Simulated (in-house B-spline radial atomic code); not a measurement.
# V⁴⁺: ionisation energy by several methods

Wanted: one ionisation energy, V⁴⁺ to configuration [Ne] 3s2 3p6, up the ladder of functionals.

Program: in-house B-spline radial atomic code version 1. Level of theory: scalar-relativistic (X2C), several functionals, spin-polarised; spherical all-electron atom at the radial basis limit. These are calculated values, not measurements, unless marked.

## Step 1: What is computed

- element: vanadium (Z = 23)
- charge: +4
- electrons: 19
- configuration: [Ar] 3d1
- nucleus: Fermi, rms radius 3.600 fm

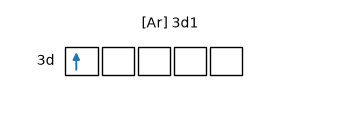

Outer shells as boxes.

Where spins are not typed, each open shell is filled with up spins first.

## Step 2: LDA (PW92)

The run's settings:

```ini
Z = 23
electrons = 19.0
configuration = [Ar] 3d1
hamiltonian = x2c
method = lda,pw
spin_polarised = True
nucleus = fermi
rms_radius = 3.6002
mass_number = 51
atomic_mass = 50.943957664
speed_of_light = 137.035999084
```

## Step 3: PBEsol

Settings: those of step 2 with these lines changed.

```diff
@@ -4,3 +4,3 @@
 hamiltonian = x2c
-method = lda,pw
+method = pbesol
 spin_polarised = True
```

## Step 4: Hartree-Fock

Settings: those of step 3 with these lines changed.

```diff
@@ -4,3 +4,3 @@
 hamiltonian = x2c
-method = pbesol
+method = hf
 spin_polarised = True
```

## Step 5: OLYP

Settings: those of step 4 with these lines changed.

```diff
@@ -4,3 +4,3 @@
 hamiltonian = x2c
-method = hf
+method = optx,lyp
 spin_polarised = True
```

## Step 6: LDA (VWN5)

Settings: those of step 5 with these lines changed.

```diff
@@ -4,3 +4,3 @@
 hamiltonian = x2c
-method = optx,lyp
+method = lda,vwn
 spin_polarised = True
```

## Step 7: TPSS

Settings: those of step 6 with these lines changed.

```diff
@@ -4,3 +4,3 @@
 hamiltonian = x2c
-method = lda,vwn
+method = tpss,tpss
 spin_polarised = True
```

## Step 8: exchange-only LDA

Settings: those of step 7 with these lines changed.

```diff
@@ -4,3 +4,3 @@
 hamiltonian = x2c
-method = tpss,tpss
+method = lda,
 spin_polarised = True
```

## Step 9: PW91

Settings: those of step 8 with these lines changed.

```diff
@@ -4,3 +4,3 @@
 hamiltonian = x2c
-method = lda,
+method = pw91,pw91
 spin_polarised = True
```

**Question.** The tabulated ionisation energy is 65.2816 ± 0.00017 eV (measured; NIST Atomic Spectra Database). What does each method give, and which comes nearest?

As calculated:

| method | rung | total energy (hartree) | ΔSCF (eV) | −ε highest (eV) | ΔSCF less tabulated (eV) |
| --- | --- | --- | --- | --- | --- |
| LDA (PW92) | LDA | -943.3342 | 65.803 | 55.999 (3d up) | +0.521 |
| LDA (VWN5) | LDA | -943.3423 | 65.813 | 56.009 (3d up) | +0.531 |
| exchange-only LDA | LDA | -941.6497 | 64.045 | 54.341 (3d up) | -1.236 |
| PBEsol | GGA | -944.3136 | 65.502 | 55.725 (3d up) | +0.220 |
| OLYP | GGA | -945.7211 | 65.778 | 56.004 (3d up) | +0.496 |
| PW91 | GGA | -945.6060 | 65.673 | 55.883 (3d up) | +0.391 |
| TPSS | meta-GGA | -945.6065 | 65.287 | 55.549 (3d up) | +0.006 |
| Hartree-Fock | Hartree-Fock | -944.7225 | 64.189 | 65.248 (3d up) | -1.093 |

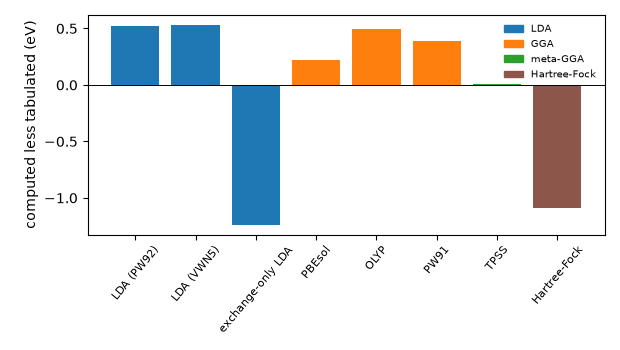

Error of each method against the tabulated value; one colour a rung.

What this shows: Tables give 65.2816 ± 0.00017 eV (measured; NIST Atomic Spectra Database) for the ionisation energy. TPSS misses by +0.006 eV, the least, and exchange-only LDA by -1.236 eV (1.9 %), the most. Mean absolute error by rung (exchange-only levels left out): LDA 0.53 eV, GGA 0.37 eV, meta-GGA 0.01 eV, Hartree-Fock 1.09 eV. Relativistic terms that these runs lack can be as large as the gaps between close methods, so the nearest may be so by luck. Open shells are averaged (over orientations, and over spins where the run is restricted), while tables refer to the lowest levels. For the semilocal functionals minus the highest level recovers only 85 % of their own ΔSCF value, a mark of self-interaction.

Members of this set that are not shown: 1 did not converge; 12 used exact exchange with fractional occupations of an open shell, which is unsound here.

**Sources of the measured values.**

From NIST Atomic Spectra Database: ionisation energy of V⁴⁺ 65.2816 eV.

Run times: 8 timed runs behind this took 0.17 to 0.32 s of wall time each (median 0.21 s), on one thread (processor not recorded).
